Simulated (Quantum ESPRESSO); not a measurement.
# Angle-resolved view of the (100) face of bcc Be (8-atom slab)

Aim: the bands that angle-resolved photoemission would see on the (100) face of bcc Be (8-atom slab), and the vacuum level.

Main program and level: Quantum ESPRESSO 7.5; DFT, PBEsol, plane waves, ultrasoft GBRV pseudopotentials, scalar-relativistic.

This is not the structure that Be takes at ambient pressure and room temperature (hexagonal, No. 194); it is a model or a phase of other conditions.

## Step 1: The structure

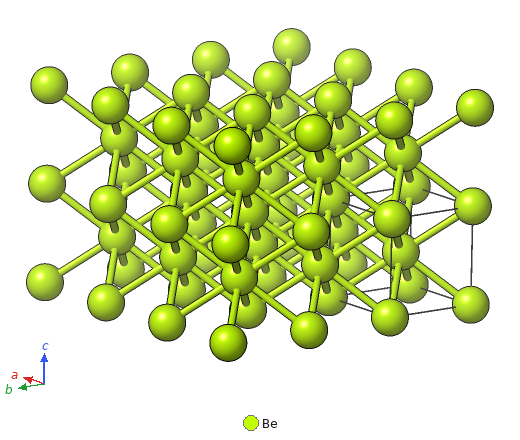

The starting structure, seen from a free direction (beryllium green). 3×3×2 cells are drawn. This picture shows the conventional cell, with its axes. Some periodic images of atoms are drawn too.

## Step 2: The crystal that the slab is cut from

The crystal itself, as given and without relaxation, is the reference for what the surface changes.

The input, scf.in:

```
&control
  calculation = 'scf'
  prefix = 'pes'
  outdir = './tmp'
  pseudo_dir = './pp'
  tprnfor = .true.
  tstress = .true.
/
&system
  ibrav = 0
  nat = 1
  ntyp = 1
  ecutwfc = 40.0
  ecutrho = 200.0
  occupations = 'smearing'
  nbnd = 6
  smearing = 'fd'
  degauss = 0.00367
/
&electrons
  conv_thr = 6e-09
  mixing_beta = 0.5
  electron_maxstep = 120
/
ATOMIC_SPECIES
Be 9.0122 be_pbesol_v1.4.uspp.F.UPF
CELL_PARAMETERS angstrom
 -1.253120951 1.253120951 1.253120951
 1.253120951 -1.253120951 1.253120951
 1.253120951 1.253120951 -1.253120951
ATOMIC_POSITIONS crystal
Be 0.000000000 0.000000000 0.000000000
K_POINTS automatic
12 12 12 0 0 0
```

Command:

```bash
$ OMP_NUM_THREADS=1 mpirun -n 4 pw.x -nk 4 -in scf.in > scf.out
```

The program printed:

```text
Program PWSCF v.7.5 starts

     This program is part of the open-source Quantum ESPRESSO suite
     for quantum simulation of materials; please cite
         "P. Giannozzi et al., J. Phys.:Condens. Matter 21 395502 (2009);
         "P. Giannozzi et al., J. Phys.:Condens. Matter 29 465901 (2017);
         "P. Giannozzi et al., J. Chem. Phys. 152 154105 (2020);
          URL
     in publications or presentations arising from this work. More details at

     Parallel version (MPI & OpenMP), running on       4 processor cores
     Number of MPI processes:                 4
     Threads/MPI process:                     1

     MPI processes distributed on     1 nodes
     78685 MiB available memory on the printing compute node when the environment starts

     Current dimensions of program PWSCF are:
     Max number of different atomic species (ntypx) = 10
     Max number of k-points (npk) =  40000
     Max angular momentum in pseudopotentials (lmaxx) =  4
     Message from routine setup:
     using ibrav=0 with symmetry is DISCOURAGED, use correct ibrav instead

     K-points division:     npool     =       4
     Subspace diagonalization in iterative solution of the eigenvalue problem:
     a serial algorithm will be used

     G-vector sticks info
     --------------------
     sticks:   dense  smooth     PW     G-vecs:    dense   smooth      PW
     Sum         249     205     95                 2491     1865     603

     Using Slab Decomposition

     bravais-lattice index     =            0
     lattice parameter (alat)  =       4.1016  a.u.
     unit-cell volume          =      53.1172 (a.u.)^3
     number of atoms/cell      =            1
     number of atomic types    =            1
     number of electrons       =         4.00
     number of Kohn-Sham states=            6
     kinetic-energy cutoff     =      40.0000  Ry
     charge density cutoff     =     200.0000  Ry
     scf convergence threshold =      6.0E-09
     mixing beta               =       0.5000
     number of iterations used =            8  plain     mixing
     Exchange-correlation= SLA  PW   PSX  PSC
                           (   1   4  10   8   0   0   0)

     celldm(1)=   4.101592  celldm(2)=   0.000000  celldm(3)=   0.000000
     celldm(4)=   0.000000  celldm(5)=   0.000000  celldm(6)=   0.000000

     crystal axes: (cart. coord. in units of alat)
               a(1) = (  -0.577350   0.577350   0.577350 )
               a(2) = (   0.577350  -0.577350   0.577350 )
               a(3) = (   0.577350   0.577350  -0.577350 )

     reciprocal axes: (cart. coord. in units 2 pi/alat)
               b(1) = ( -0.000000  0.866025  0.866025 )
               b(2) = (  0.866025 -0.000000  0.866025 )
               b(3) = (  0.866025  0.866025  0.000000 )

     PseudoPot. # 1 for Be read from file:
     ./pp/be_pbesol_v1.4.uspp.F.UPF
     Pseudo is Ultrasoft, Zval =  4.0
     Generated by new atomic code, or converted to UPF format
     Using radial grid of  769 points,  6 beta functions with:
                l(1) =   0
                l(2) =   0
                l(3) =   0
                l(4) =   1
                l(5) =   1
                l(6) =   2
     Q(r) pseudized with 10 coefficients,  rinner =    1.000   1.000   1.000
                                                       1.000   1.000

     atomic species   valence    mass     pseudopotential
     Be                4.00     9.01220     Be( 1.00)

     48 Sym. Ops., with inversion, found

   Cartesian axes

     site n.     atom                  positions (alat units)
         1        Be     tau(   1) = (   0.0000000   0.0000000   0.0000000  )

     number of k points=    72  Fermi-Dirac smearing, width (Ry)=  0.0037
                       cart. coord. in units 2pi/alat
        k(    1) = (   0.0000000   0.0000000   0.0000000), wk =   0.0011574
        k(    2) = (   0.0721688   0.0721688   0.0000000), wk =   0.0138889
        k(    3) = (   0.1443376   0.1443376   0.0000000), wk =   0.0138889
        k(    4) = (   0.2165064   0.2165064   0.0000000), wk =   0.0138889
        k(    5) = (   0.2886751   0.2886751   0.0000000), wk =   0.0138889
        k(    6) = (   0.3608439   0.3608439   0.0000000), wk =   0.0138889
        k(    7) = (  -0.4330127  -0.4330127   0.0000000), wk =   0.0069444
        k(    8) = (   0.1443376   0.0721688   0.0721688), wk =   0.0277778
        k(    9) = (   0.2165064   0.1443376   0.0721688), wk =   0.0555556
        k(   10) = (   0.2886751   0.2165064   0.0721688), wk =   0.0555556
        k(   11) = (   0.3608439   0.2886751   0.0721688), wk =   0.0555556
        k(   12) = (   0.4330127   0.3608439   0.0721688), wk =   0.0555556
        k(   13) = (   0.2886751   0.1443376   0.1443376), wk =   0.0277778
        k(   14) = (   0.3608439   0.2165064   0.1443376), wk =   0.0555556
        k(   15) = (   0.4330127   0.2886751   0.1443376), wk =   0.0555556
        k(   16) = (   0.5051815   0.3608439   0.1443376), wk =   0.0277778
[...]
k(   65) = (  -0.7216878  -0.1443376  -0.1443376), wk =   0.0092593
        k(   66) = (  -0.0000000  -0.0000000   0.5773503), wk =   0.0069444
        k(   67) = (   0.0000000  -0.0721688   0.6495191), wk =   0.0277778
        k(   68) = (  -0.8660254  -0.1443376  -0.1443376), wk =   0.0138889
        k(   69) = (  -0.7938566  -0.0721688  -0.1443376), wk =   0.0277778
        k(   70) = (   0.0000000   0.0000000   0.7216878), wk =   0.0069444
        k(   71) = (  -0.8660254  -0.0721688  -0.0721688), wk =   0.0138889
        k(   72) = (  -0.8660254  -0.8660254  -0.8660254), wk =   0.0011574

     Dense  grid:     2491 G-vectors     FFT dimensions: (  20,  20,  20)

     Smooth grid:     1865 G-vectors     FFT dimensions: (  18,  18,  18)

     Estimated max dynamical RAM per process >       4.46 MB

     Estimated total dynamical RAM >      16.00 MB

     Initial potential from superposition of free atoms

     starting charge       3.9998, renormalised to       4.0000
     Starting wfcs are    5 randomized atomic wfcs +    1 random wfcs

     total cpu time spent up to now is        0.5 secs

     per-process dynamical memory:     8.6 Mb

     Self-consistent Calculation

     iteration #  1     ecut=    40.00 Ry     beta= 0.50
     Davidson diagonalization with overlap
     ethr =  1.00E-02,  avg # of iterations =  4.4

     Threshold (ethr) on eigenvalues was too large:
     Diagonalizing with lowered threshold

     Davidson diagonalization with overlap
     ethr =  9.60E-06,  avg # of iterations =  4.1

     total cpu time spent up to now is        0.6 secs

[...]
total cpu time spent up to now is        0.6 secs

     total energy              =     -28.09132678 Ry
     estimated scf accuracy    <       0.00000012 Ry

     iteration #  4     ecut=    40.00 Ry     beta= 0.50
     Davidson diagonalization with overlap
     ethr =  3.12E-09,  avg # of iterations =  2.2

     total cpu time spent up to now is        0.7 secs

     End of self-consistent calculation

          k = 0.0000 0.0000 0.0000 (   225 PWs)   bands (ev):

   -90.2666  -2.6046  29.0027  29.0027  29.0027  40.3211

          k = 0.0722 0.0722 0.0000 (   219 PWs)   bands (ev):

   -90.2643  -2.3620  27.7753  28.0814  28.7167  37.6765

          k = 0.1443 0.1443 0.0000 (   225 PWs)   bands (ev):

   -90.2594  -1.6339  24.2493  26.2293  27.9310  35.2054

          k = 0.2165 0.2165 0.0000 (   227 PWs)   bands (ev):

   -90.2523  -0.4237  19.7530  24.4257  26.9002  32.9330

          k = 0.2887 0.2887 0.0000 (   221 PWs)   bands (ev):

   -90.2447   1.2372  15.4122  23.0298  25.9483  31.2951

          k = 0.3608 0.3608 0.0000 (   232 PWs)   bands (ev):

   -90.2402   3.1756  11.7849  22.1628  25.3019  30.3089

          k =-0.4330-0.4330 0.0000 (   234 PWs)   bands (ev):

   -90.2385   4.3832  10.0042  21.8699  25.0756  29.9797

          k = 0.1443 0.0722 0.0722 (   223 PWs)   bands (ev):

   -90.2609  -1.8764  26.0135  26.2383  27.7809  35.8635

          k = 0.2165 0.1443 0.0722 (   222 PWs)   bands (ev):

   -90.2546  -0.9048  22.0793  24.2411  26.4923  35.0245

          k = 0.2887 0.2165 0.0722 (   227 PWs)   bands (ev):

   -90.2478   0.5423  17.5950  22.6922  25.2350  33.8433

          k = 0.3608 0.2887 0.0722 (   228 PWs)   bands (ev):

   -90.2417   2.3962  13.5417  21.6074  24.2783  32.8669

          k = 0.4330 0.3608 0.0722 (   227 PWs)   bands (ev):

   -90.2381   4.2459  10.5574  21.0524  23.7711  32.3450

          k = 0.2887 0.1443 0.1443 (   224 PWs)   bands (ev):

   -90.2486   0.3112  19.4106  21.1317  25.0139  35.0608

          k = 0.3608 0.2165 0.1443 (   229 PWs)   bands (ev):

   -90.2427   1.9939  15.5222  19.4720  23.9176  35.4302

          k = 0.4330 0.2887 0.1443 (   230 PWs)   bands (ev):

   -90.2384   4.0076  11.9335  18.5987  23.2199  35.4187

          k = 0.5052 0.3608 0.1443 (   227 PWs)   bands (ev):

   -90.2366   5.3518  10.0438  18.3123  22.9806  35.3404

          k = 0.4330 0.2165 0.2165 (   224 PWs)   bands (ev):

[...]
k =-0.0000-0.0000 0.1443 (   221 PWs)   bands (ev):

[...]
k = 0.0000-0.0722 0.2165 (   221 PWs)   bands (ev):

[...]
k = 0.0000-0.1443 0.2887 (   222 PWs)   bands (ev):

[...]
k = 0.0722-0.0722 0.2887 (   222 PWs)   bands (ev):

[...]
k =-0.0000-0.2165 0.3608 (   229 PWs)   bands (ev):

[...]
k = 0.0722-0.1443 0.3608 (   229 PWs)   bands (ev):

[...]
k = 0.0000-0.2887 0.4330 (   228 PWs)   bands (ev):

[...]
k = 0.0722-0.2165 0.4330 (   227 PWs)   bands (ev):

[...]
k = 0.1443-0.1443 0.4330 (   227 PWs)   bands (ev):

[...]
k =-0.8660-0.3608-0.3608 (   228 PWs)   bands (ev):

[...]
k =-0.7939-0.2887-0.3608 (   226 PWs)   bands (ev):

[...]
k =-0.7217-0.2165-0.3608 (   225 PWs)   bands (ev):

[...]
k =-0.7217-0.2887-0.2887 (   225 PWs)   bands (ev):

[...]
k =-0.6495-0.2165-0.2887 (   225 PWs)   bands (ev):

[...]
k = 0.2887 0.2887 0.2887 (   234 PWs)   bands (ev):

[...]
k = 0.3608 0.3608 0.2887 (   228 PWs)   bands (ev):

[...]
k = 0.4330 0.4330 0.2887 (   228 PWs)   bands (ev):

[...]
k = 0.0000 0.0000 0.2887 (   213 PWs)   bands (ev):

[...]
k = 0.4330 0.3608 0.3608 (   228 PWs)   bands (ev):

[...]
k = 0.0000-0.0722 0.3608 (   225 PWs)   bands (ev):

[...]
k =-0.0000-0.1443 0.4330 (   228 PWs)   bands (ev):

[...]
k = 0.0722-0.0722 0.4330 (   229 PWs)   bands (ev):

[...]
k = 0.0000-0.2165 0.5052 (   225 PWs)   bands (ev):

[...]
k = 0.0722-0.1443 0.5052 (   227 PWs)   bands (ev):

[...]
k =-0.8660-0.2887-0.2887 (   226 PWs)   bands (ev):

[...]
k =-0.7939-0.2165-0.2887 (   228 PWs)   bands (ev):

[...]
k =-0.7217-0.1443-0.2887 (   227 PWs)   bands (ev):

[...]
k =-0.7217-0.2165-0.2165 (   230 PWs)   bands (ev):

[...]
k = 0.4330 0.4330 0.4330 (   216 PWs)   bands (ev):

[...]
k = 0.0000 0.0000 0.4330 (   233 PWs)   bands (ev):

[...]
k =-0.0000-0.0722 0.5052 (   232 PWs)   bands (ev):

[...]
k = 0.0000-0.1443 0.5774 (   227 PWs)   bands (ev):

[...]
k = 0.0722-0.0722 0.5774 (   227 PWs)   bands (ev):

[...]
k =-0.8660-0.2165-0.2165 (   232 PWs)   bands (ev):

[...]
k =-0.7939-0.1443-0.2165 (   230 PWs)   bands (ev):

[...]
k =-0.7217-0.1443-0.1443 (   224 PWs)   bands (ev):

[...]
k =-0.0000-0.0000 0.5774 (   233 PWs)   bands (ev):

[...]
k = 0.0000-0.0722 0.6495 (   228 PWs)   bands (ev):

[...]
k =-0.8660-0.1443-0.1443 (   234 PWs)   bands (ev):

   -90.2239   9.3784  11.8968  14.8078  22.7739  26.1830

          k =-0.7939-0.0722-0.1443 (   234 PWs)   bands (ev):

   -90.2228   9.9404  12.5406  14.1626  22.3635  24.6610

          k = 0.0000 0.0000 0.7217 (   236 PWs)   bands (ev):

   -90.2218   9.8920  14.1934  14.1934  20.0656  23.8429

          k =-0.8660-0.0722-0.0722 (   236 PWs)   bands (ev):

   -90.2205  11.9078  12.9670  13.8832  20.4786  21.7138

          k =-0.8660-0.8660-0.8660 (   236 PWs)   bands (ev):

   -90.2193  13.5727  13.5727  13.5727  19.4013  28.0133

     the Fermi energy is     9.8345 ev

!    total energy              =     -28.09132685 Ry
     estimated scf accuracy    <          9.1E-10 Ry
     smearing contrib. (-TS)   =      -0.00015919 Ry
     internal energy E=F+TS    =     -28.09116766 Ry

     The total energy is F=E-TS. E is the sum of the following terms:
     one-electron contribution =     -15.38713440 Ry
     hartree contribution      =       4.56334953 Ry
     xc contribution           =      -4.97296273 Ry
     ewald contribution        =     -12.29442006 Ry

     convergence has been achieved in   4 iterations

     Forces acting on atoms (cartesian axes, Ry/au):

     atom    1 type  1   force =     0.00000000    0.00000000    0.00000000

     Total force =     0.000000     Total SCF correction =     0.000000

     Computing stress (Cartesian axis) and pressure

          total   stress  (Ry/bohr**3)                   (kbar)     P=      -19.36
  -0.00013158   0.00000000   0.00000000          -19.36        0.00        0.00
   0.00000000  -0.00013158   0.00000000            0.00      -19.36        0.00
   0.00000000   0.00000000  -0.00013158            0.00        0.00      -19.36

     XML data file, charge density, pseudopotentials, collected wavefunctions

     Called by init_run:

     Called by electrons:

     Called by c_bands:

     Called by *egterg:

     Called by h_psi:
                                        0.00s GPU  (     383 calls)

     General routines

     Parallel routines

=------------------------------------------------------------------------------=
   JOB DONE.
=------------------------------------------------------------------------------=
```

The job ended after 1.4 s (4 MPI ranks of Intel Xeon 6975P-C (Granite Rapids), shared host).

Numbers from this step:

```yaml
free_energy: -382.2020 eV
fermi_energy: 9.835 eV
pressure: -1.936 GPa
```

The run ends at a pressure of -1.94 GPa.

(Continued in part 2 of 7.)

[Logs are printed without paths, hosts, clocks, repeated set-up lines and the standing remarks that a program may print on its own settings, such as how far it seeks lower states.]

[Hosts, paths, dates, database ids (printed as entryN), source tags and the programs' standing remarks are cut or masked in the printed files.]

[Maps of the electrostatic potential energy from the unnamed code leave out the sawtooth potential of an applied field or a dipole correction, so their vacuum need not be flat; work functions include it.]
